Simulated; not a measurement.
# How much light does one layer of HgBr₂ absorb?

A sheet of HgBr₂, a = 4.133 Å in the plane. Its cell was built from a single layer of CdBr₂, with all Cd replaced by Hg. The response was computed with PBE, from independent transitions between the bands, on a mesh of 15 × 15 × 1 k-points, with Gaussian lines of 0.17 eV full width. The curve is for a free sheet in a vacuum, with light falling on it at a right angle.

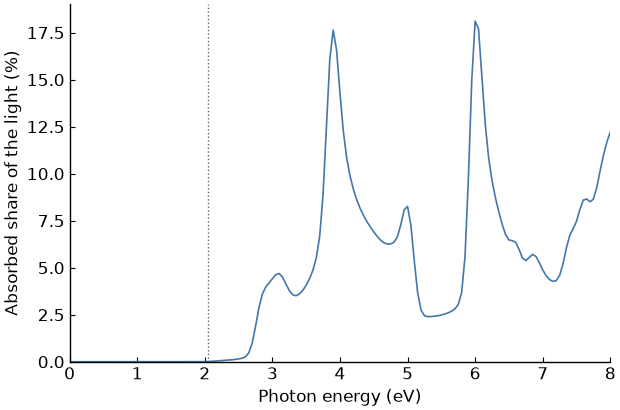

The dotted line marks the smallest vertical gap on the mesh, 2.04 eV. Absorption sets in only near 2.5 eV, since the transitions below are too weak for a field in the plane. In the range drawn absorption is strongest at 6.0 eV, where the sheet takes up 18.1 % of the light. The first maximum lies at 3.1 eV with 4.7 %.

The attraction between electron and hole, which binds excitons especially strongly in sheets, is left out. Local fields are left out too. Two errors of the gap work against each other: PBE as a rule makes it too small, and leaving out spin–orbit coupling, which is sizeable for Hg, as a rule makes it too large. Whether the sheet is stable in this form isn't tested.

The run (SCF and optical response, PBE, HgBr2, 3 atoms, k-mesh 8×8×1, cutoff 420 eV, dense mesh 15×15×1) took 20 s on 4 threads of Intel Xeon Platinum 8259CL at 2.50GHz (Skylake/Cascade Lake), shared host.
